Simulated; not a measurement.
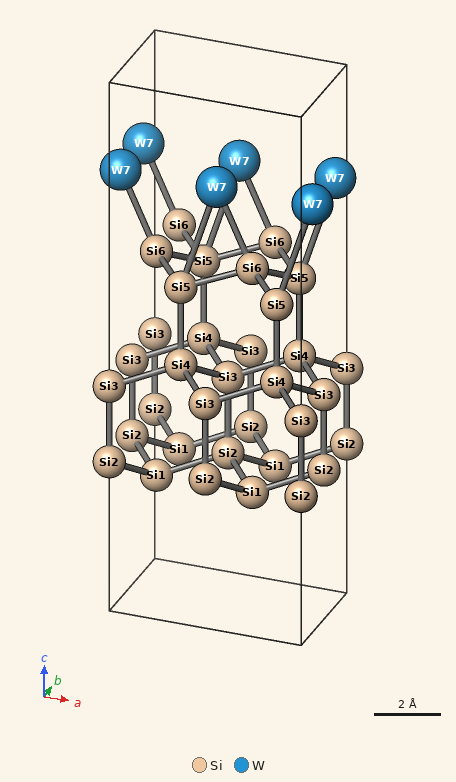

The starting structure (ball-and-stick view of the 2 × 2 repeat of the cell, with the vacuum cut short, seen slightly off an axis; atoms are numbered from 1 in the order of the input). An atom can appear more than once, as a periodic image.

## Geometry relaxation, with input and output: WSi$_{6}$ (part 1 of 3)

The run: geometry relaxation of WSi$_{6}$ (slab, 7 atoms in the cell). Method and program: DFT PBEsol, scalar-relativistic, plane waves, PAW, spin-polarised.

The structure derives from an entry of the Crystallography Open Database. The input holds or restrains some coordinates. Forces given for the steps count only the free coordinates. It belongs to a series of runs on one base structure; here: W put at a bridge Si-Si site. Figures and captions count atoms from 1; the log counts them from 0 in places.

What the program printed
```
Engine: dft, x86_64-unknown-linux-gnu
Pseudopotentials: kind: paw
Pseudopotential: Si, paw, valence charge 4, recommended cutoff 420 eV (normal), Si.paw
Pseudopotential: W, paw, valence charge 14, recommended cutoff 420 eV (normal), W.paw
Functional definition: PBEsol
  exchange = pbesol_x
  correlation = pbesol_c
Crystal: 7 atoms, lattice volume = 333.056 Å³
Basis set: ecut = 420 eV, 6519 PW (Γ), exchange–correlation on 54×54×360 points (8 copies of the dense FFT grid, shifted against one another)
Bands: 28, of which v1, the nominal top of the filled ones, is band 19 counted from 1 (18 counted from 0)
Symmetry: 2 space group operations
k-points: 25 of 81 (time reversal used)
Non-local potential: Si, projectors of the file, l = 0: 2, l = 1: 2, l = 2: 2
Non-local potential: W, projectors of the file, l = 0: 3, l = 1: 2, l = 2: 2, l = 3: 1
PAW form: soft (Blöchl's): semilocal exchange-correlation on the pseudo side does not see the compensation charge
PAW frozen core: Si, regenerated for the run's functional, and the local potential with it (the file was generated under x = pbe(κ = 0.804, μ = 0.2195149727645171), c = pbe(β = 0.06672455060314922))
PAW frozen core: W, regenerated for the run's functional, and the local potential with it (the file was generated under x = pbe(κ = 0.804, μ = 0.2195149727645171), c = pbe(β = 0.06672455060314922))
PAW one-centre angular grid: Si, 110 points (default); XC on 64 Gauss nodes
PAW one-centre angular grid: W, 590 points (default); XC on 64 Gauss nodes
Initial density: superposition of atomic densities (neutral atoms: chi_scale 0, normalization atom)
Starting moments: Σ|m| = 4 μB on 1 of 7 sites
Initial wavefunctions: pseudopotential atomic-orbital guess
Functional: x = pbesol(κ = 0.804, μ = 0.12345679012345678), c = pbesol(β = 0.046)
SCF iter   1: F=—  HF=-13978.429514 eV  |F-HF|=—  |Δ(HF+E_count)|=         —  Δρ=1.78e-2 (↑1.78e-2 ↓1.44e-2)  dr2=2.57e1  dr2_m=1.02e-1  M=3.927 μB ∫|m|=3.988 μB  β_m=1.00  ethr=3.10e-3  p=0.000 e·Å  D=6.25e-7 V/Å  ΔV_dip=-0.00 eV  dr2_dipole=1.35e1  V_vac-E_F(+/−)=6.09/6.09 eV  ⟨swp⟩=9.7  Hψ=8957  notcnv=0
Mixer restart at iter 1: flushing history
efield: sawtooth ramp at fractional position 0.9882 (placed from the atoms, in the widest stretch of the axis that holds none; the zero of the levels goes with the place), width 0.0400; the density the first Hamiltonian is built on has a dipole p = 0.000 e·Å; the dipole correction subtracts the counter field D = 6.25e-7 V/Å, which shifts the + side's vacuum level by -0.00 eV against the − side's; the planar-averaged density in the ramp window peaks in size at 1.2e-6 e/Å³
preconditioner: auto → LDOS  [metal: Δε(μ)=0.008 eV  Ē_g=6.842 eV  σ=0.050 eV  W_gap=0.09  n_scr=20 (ndim 8)  ℏωp=11.1 eV  f_vac=0.466  D(μ)=3.80/eV (n_scr^D=10)]
spin=Collinear: LDOS preconditioning applied to the charge; magnetization (m = ρ↑ − ρ↓) channel mixes plain (no charge-response kernel on spin).
SCF iter   2: F=—  HF=-13977.699104 eV  |F-HF|=—  |Δ(HF+E_count)|=   7.30e-1  Δρ=1.06e-2 (↑1.03e-2 ↓1.06e-2)  dr2=1.04e1  dr2_m=3.04e-3  M=3.835 μB ∫|m|=4.027 μB  β_m=0.52  ethr=3.10e-3  p=0.039 e·Å  D=2.11e-2 V/Å  ΔV_dip=-0.55 eV  dr2_dipole=4.80e0  V_vac-E_F(+/−)=5.34/5.89 eV  ⟨swp⟩=2.2  Hψ=2121  notcnv=0  defer=95
density mixer auto → msr1: a metal under ldos (density of states about μ 1.00 of a free-electron gas's, 20 screened modes)
SCF iter   3: F=—  HF=-13977.159370 eV  |F-HF|=—  |Δ(HF+E_count)|=   5.40e-1  Δρ=4.77e-3 (↑4.77e-3 ↓4.32e-3)  dr2=6.12e-1  dr2_m=4.58e-2  M=3.486 μB ∫|m|=4.009 μB  β_m=0.72  ethr=3.10e-3  p=0.095 e·Å  D=5.18e-2 V/Å  ΔV_dip=-1.35 eV  dr2_dipole=4.28e-1  V_vac-E_F(+/−)=4.02/5.37 eV  ⟨swp⟩=3.5  Hψ=2526  notcnv=0  defer=136
SCF iter   4: F=—  HF=-13977.268143 eV  |F-HF|=—  |Δ(HF+E_count)|=   1.09e-1  Δρ=2.07e-3 (↑2.07e-3 ↓1.55e-3)  dr2=2.94e-1  dr2_m=5.41e-3  M=3.211 μB ∫|m|=4.063 μB  β_m=0.83  ethr=1.61e-3  p=0.066 e·Å  D=3.56e-2 V/Å  ΔV_dip=-0.93 eV  dr2_dipole=1.30e-1  V_vac-E_F(+/−)=4.28/5.21 eV  ⟨swp⟩=2.3  Hψ=2166  notcnv=0  defer=121
SCF iter   5: F=—  HF=-13977.302893 eV  |F-HF|=—  |Δ(HF+E_count)|=         —  Δρ=2.50e-3 (↑2.50e-3 ↓1.67e-3)  dr2=1.02e-1  dr2_m=1.11e-2  M=2.765 μB ∫|m|=4.285 μB  β_m=0.83  ethr=7.74e-4  p=0.060 e·Å  D=3.25e-2 V/Å  ΔV_dip=-0.85 eV  dr2_dipole=6.28e-2  V_vac-E_F(+/−)=4.18/5.02 eV  ⟨swp⟩=2.0  Hψ=1639  notcnv=0  defer=127
SCF iter   6: F=—  HF=-13977.320147 eV  |F-HF|=—  |Δ(HF+E_count)|=   1.73e-2  Δρ=1.12e-3 (↑1.12e-3 ↓7.94e-4)  dr2=2.26e-2  dr2_m=2.08e-3  M=2.650 μB ∫|m|=4.312 μB  β_m=0.91  ethr=2.67e-4  p=0.047 e·Å  D=2.54e-2 V/Å  ΔV_dip=-0.66 eV  dr2_dipole=1.55e-2  V_vac-E_F(+/−)=4.20/4.86 eV  ⟨swp⟩=3.3  Hψ=2359  notcnv=0  defer=126
SCF iter   7: F=—  HF=-13977.324779 eV  |F-HF|=—  |Δ(HF+E_count)|=   4.63e-3  Δρ=3.58e-4 (↑3.58e-4 ↓3.22e-4)  dr2=4.73e-3  dr2_m=1.52e-4  M=2.597 μB ∫|m|=4.316 μB  β_m=0.79  ethr=5.95e-5  p=0.036 e·Å  D=1.95e-2 V/Å  ΔV_dip=-0.51 eV  dr2_dipole=9.43e-4  V_vac-E_F(+/−)=4.21/4.72 eV  ⟨swp⟩=2.7  Hψ=2405  notcnv=0  defer=118
SCF iter   8: F=—  HF=-13977.324118 eV  |F-HF|=—  |Δ(HF+E_count)|=   6.62e-4  Δρ=1.73e-4 (↑1.73e-4 ↓1.73e-4)  dr2=5.69e-4  dr2_m=6.83e-5  M=2.591 μB ∫|m|=4.312 μB  β_m=0.76  ethr=1.24e-5  p=0.030 e·Å  D=1.61e-2 V/Å  ΔV_dip=-0.42 eV  dr2_dipole=3.23e-5  V_vac-E_F(+/−)=4.25/4.67 eV  ⟨swp⟩=2.1  Hψ=1972  notcnv=0  defer=118
SCF iter   9: F=—  HF=-13977.324186 eV  |F-HF|=—  |Δ(HF+E_count)|=   6.85e-5  Δρ=5.55e-5 (↑4.87e-5 ↓5.55e-5)  dr2=8.85e-5  dr2_m=4.96e-6  M=2.593 μB ∫|m|=4.308 μB  β_m=0.67  ethr=1.50e-6  p=0.029 e·Å  D=1.60e-2 V/Å  ΔV_dip=-0.42 eV  dr2_dipole=2.21e-6  V_vac-E_F(+/−)=4.25/4.67 eV  ⟨swp⟩=2.0  Hψ=1991  notcnv=0  defer=118
SCF iter  10: F=—  HF=-13977.324185 eV  |F-HF|=—  |Δ(HF+E_count)|=   1.68e-6  Δρ=3.05e-5 (↑2.49e-5 ↓3.05e-5)  dr2=2.27e-5  dr2_m=1.84e-6  M=2.593 μB ∫|m|=4.307 μB  β_m=0.65  ethr=2.33e-7  p=0.029 e·Å  D=1.60e-2 V/Å  ΔV_dip=-0.42 eV  dr2_dipole=1.16e-5  V_vac-E_F(+/−)=4.26/4.67 eV  ⟨swp⟩=2.1  Hψ=1946  notcnv=0  defer=118
SCF iter  11: F=-13977.324166 eV  HF=-13977.324185 eV  |F-HF|=1.95e-5  |Δ(HF+E_count)|=   8.22e-7  Δρ=1.12e-5 (↑8.29e-6 ↓1.12e-5)  dr2=1.29e-5  dr2_m=1.14e-7  M=2.593 μB ∫|m|=4.307 μB  ethr=5.92e-8  p=0.029 e·Å  D=1.59e-2 V/Å  ΔV_dip=-0.41 eV  dr2_dipole=7.50e-6  V_vac-E_F(+/−)=4.26/4.67 eV  ⟨swp⟩=22.3  Hψ=14572  notcnv=0
SCF 1 converged in 11 iterations: F = -13977.324166 eV  dr2 = 1.29e-5
  greatest PAW one-centre occupation: 1.000 electrons in one spin orbital (limit 2), on the W atom at site 6 (counted from 0), in its partial waves of l = 0
relax step   1: F+E_penalty+E_count = -13977.32416586 eV  Δ(F+E_penalty+E_count) = +0.000e0 eV  max|allowed force component| = 1.823e0 eV/Å  Δτ_max = 0.0000 Å  (11 SCF iters, dr2 threshold 2.25e-5 eV, accepted)
Initial density: handed on by an earlier stage of this run
Starting moments: Σ|m| = 4 μB on 1 of 7 sites; this step starts from the density that it was given
Initial wavefunctions: those handed on with the density
iter 1 solved again at ethr=4.00e-4 eV; its pass at ethr=3.10e-3 eV (dr2=1.52e-1 eV) is discarded
SCF iter   1: F=—  HF=-13977.434823 eV  |F-HF|=—  |Δ(HF+E_count)|=         —  Δρ=1.28e-2 (↑1.28e-2 ↓1.16e-2)  dr2=1.25e-1  dr2_m=4.35e-1  M=2.472 μB ∫|m|=4.042 μB  β_m=1.00  ethr=4.00e-4  p=0.029 e·Å  D=1.59e-2 V/Å  ΔV_dip=-0.41 eV  dr2_dipole=1.76e-2  V_vac-E_F(+/−)=4.30/4.72 eV  ⟨swp⟩=1.5  Hψ=6325  notcnv=0  defer=134
efield: sawtooth ramp at fractional position 0.9882 (handed on by an earlier solve), width 0.0400; the density the first Hamiltonian is built on has a dipole p = 0.029 e·Å; the dipole correction subtracts the counter field D = 1.59e-2 V/Å, which shifts the + side's vacuum level by -0.41 eV against the − side's; the planar-averaged density in the ramp window peaks in size at 1.2e-6 e/Å³
preconditioner: auto → LDOS  [metal: Δε(μ)=0.012 eV  Ē_g=6.440 eV  σ=0.050 eV  W_gap=0.13  n_scr=20 (ndim 8)  ℏωp=11.1 eV  f_vac=0.483  D(μ)=3.09/eV (n_scr^D=10)]
spin=Collinear: LDOS preconditioning applied to the charge; magnetization (m = ρ↑ − ρ↓) channel mixes plain (no charge-response kernel on spin).
SCF iter   2: F=—  HF=-13977.689507 eV  |F-HF|=—  |Δ(HF+E_count)|=   2.55e-1  Δρ=2.29e-3 (↑2.29e-3 ↓1.68e-3)  dr2=3.63e-2  dr2_m=4.89e-3  M=2.387 μB ∫|m|=3.940 μB  β_m=0.32  ethr=3.30e-4  p=0.035 e·Å  D=1.88e-2 V/Å  ΔV_dip=-0.49 eV  dr2_dipole=4.26e-3  V_vac-E_F(+/−)=4.26/4.75 eV  ⟨swp⟩=3.3  Hψ=2845  notcnv=0  defer=137
density mixer auto → msr1: a metal under ldos (density of states about μ 1.11 of a free-electron gas's, 20 screened modes)
SCF iter   3: F=—  HF=-13977.679921 eV  |F-HF|=—  |Δ(HF+E_count)|=   9.59e-3  Δρ=1.17e-3 (↑1.05e-3 ↓1.17e-3)  dr2=9.77e-3  dr2_m=1.30e-3  M=2.393 μB ∫|m|=3.949 μB  β_m=0.52  ethr=9.55e-5  p=0.036 e·Å  D=1.96e-2 V/Å  ΔV_dip=-0.51 eV  dr2_dipole=1.28e-3  V_vac-E_F(+/−)=4.25/4.76 eV  ⟨swp⟩=1.8  Hψ=1871  notcnv=0  defer=137
SCF iter   4: F=—  HF=-13977.676425 eV  |F-HF|=—  |Δ(HF+E_count)|=   3.50e-3  Δρ=2.85e-4 (↑2.74e-4 ↓2.85e-4)  dr2=9.82e-4  dr2_m=1.16e-4  M=2.419 μB ∫|m|=3.983 μB  β_m=0.63  ethr=2.57e-5  p=0.033 e·Å  D=1.79e-2 V/Å  ΔV_dip=-0.47 eV  dr2_dipole=2.46e-4  V_vac-E_F(+/−)=4.30/4.76 eV  ⟨swp⟩=2.7  Hψ=2270  notcnv=0  defer=137
SCF iter   5: F=—  HF=-13977.676820 eV  |F-HF|=—  |Δ(HF+E_count)|=   3.95e-4  Δρ=1.21e-4 (↑1.21e-4 ↓1.05e-4)  dr2=4.99e-5  dr2_m=3.21e-5  M=2.425 μB ∫|m|=3.991 μB  β_m=0.75  ethr=2.58e-6  p=0.032 e·Å  D=1.75e-2 V/Å  ΔV_dip=-0.46 eV  dr2_dipole=4.41e-6  V_vac-E_F(+/−)=4.31/4.77 eV  ⟨swp⟩=2.1  Hψ=1654  notcnv=0  defer=137
SCF iter   6: F=-13977.676740 eV  HF=-13977.676851 eV  |F-HF|=1.11e-4  |Δ(HF+E_count)|=   3.11e-5  Δρ=4.33e-5 (↑2.47e-5 ↓4.33e-5)  dr2=8.22e-5  dr2_m=1.77e-6  M=2.425 μB ∫|m|=3.993 μB  β_m=0.86  ethr=1.31e-7  p=0.032 e·Å  D=1.72e-2 V/Å  ΔV_dip=-0.45 eV  dr2_dipole=3.99e-5  V_vac-E_F(+/−)=4.32/4.77 eV  ⟨swp⟩=20.5  Hψ=15027  notcnv=0
SCF iter   7: F=-13977.676821 eV  HF=-13977.676858 eV  |F-HF|=3.70e-5  |Δ(HF+E_count)|=   7.17e-6  Δρ=1.63e-5 (↑1.00e-5 ↓1.63e-5)  dr2=2.49e-5  dr2_m=1.34e-7  M=2.428 μB ∫|m|=3.996 μB  ethr=1.31e-7  p=0.032 e·Å  D=1.72e-2 V/Å  ΔV_dip=-0.45 eV  dr2_dipole=1.34e-5  V_vac-E_F(+/−)=4.32/4.77 eV  ⟨swp⟩=13.2  Hψ=11988  notcnv=0
SCF 2 converged in 7 iterations: F = -13977.676821 eV  dr2 = 2.49e-5
relax step   2: F+E_penalty+E_count = -13977.67682120 eV  Δ(F+E_penalty+E_count) = -3.527e-1 eV  max|allowed force component| = 9.322e-1 eV/Å  Δτ_max = 0.1940 Å  (7 SCF iters, dr2 threshold 1.00e-4 eV, accepted)
[... from here on the SCF iterations and repeated set-up lines of each step are left out, up to the last step ...]
SCF 3 converged in 8 iterations: F = -13977.881599 eV  dr2 = 5.03e-6
relax step   3: F+E_penalty+E_count = -13977.88159871 eV  Δ(F+E_penalty+E_count) = -2.048e-1 eV  max|allowed force component| = 7.476e-1 eV/Å  Δτ_max = 0.1943 Å  (8 SCF iters, dr2 threshold 5.43e-5 eV, accepted)
SCF 4 converged in 10 iterations: F = -13978.228732 eV  dr2 = 8.61e-6
relax step   4: F+E_penalty+E_count = -13978.22873159 eV  Δ(F+E_penalty+E_count) = -3.471e-1 eV  max|allowed force component| = 1.309e0 eV/Å  Δτ_max = 0.1956 Å  (10 SCF iters, dr2 threshold 1.00e-4 eV, accepted)
SCF 5 converged in 11 iterations: F = -13978.863728 eV  dr2 = 7.19e-6
relax step   5: F+E_penalty+E_count = -13978.86372772 eV  Δ(F+E_penalty+E_count) = -6.350e-1 eV  max|allowed force component| = 2.213e0 eV/Å  Δτ_max = 0.1957 Å  (11 SCF iters, dr2 threshold 1.00e-4 eV, accepted)
SCF 6 converged in 9 iterations: F = -13979.483073 eV  dr2 = 5.26e-7
relax step   6: F+E_penalty+E_count = -13979.48307335 eV  Δ(F+E_penalty+E_count) = -6.193e-1 eV  max|allowed force component| = 1.429e0 eV/Å  Δτ_max = 0.1950 Å  (9 SCF iters, dr2 threshold 1.00e-4 eV, accepted)
SCF 7 converged in 11 iterations: F = -13979.858020 eV  dr2 = 4.02e-6
relax step   7: F+E_penalty+E_count = -13979.85801995 eV  Δ(F+E_penalty+E_count) = -3.749e-1 eV  max|allowed force component| = 4.029e-1 eV/Å  Δτ_max = 0.1981 Å  (11 SCF iters, dr2 threshold 1.00e-4 eV, accepted)
SCF 8 converged in 12 iterations: F = -13979.912998 eV  dr2 = 1.21e-6
relax step   8: F+E_penalty+E_count = -13979.91299807 eV  Δ(F+E_penalty+E_count) = -5.498e-2 eV  max|allowed force component| = 1.516e-1 eV/Å  Δτ_max = 0.1944 Å  (12 SCF iters, dr2 threshold 1.29e-5 eV, accepted)
SCF 9 converged in 12 iterations: F = -13979.919745 eV  dr2 = 7.38e-7
relax step   9: F+E_penalty+E_count = -13979.91974486 eV  Δ(F+E_penalty+E_count) = -6.747e-3 eV  max|allowed force component| = 2.631e-1 eV/Å  Δτ_max = 0.1382 Å  (12 SCF iters, dr2 threshold 1.83e-6 eV, accepted)
SCF 10 converged in 8 iterations: F = -13979.925389 eV  dr2 = 1.06e-7
relax step  10: F+E_penalty+E_count = -13979.92538934 eV  Δ(F+E_penalty+E_count) = -5.644e-3 eV  max|allowed force component| = 3.520e-2 eV/Å  Δτ_max = 0.0493 Å  (8 SCF iters, dr2 threshold 9.81e-6 eV, accepted)
```

The PBEsol relaxation behind this (7 atoms in its input) needed 15 min of wall time on 2 threads of Intel Xeon at 2.5 GHz (Skylake/Cascade Lake), with a peak memory of 0.84 GiB. Launch command: `dft run input.yaml --threads 2 --pin off --max-ram 5120MiB --backend cpu --events-out ev --progress --plain --runs-dir out`. The host was shared, so the time is rough. The program was a development build.
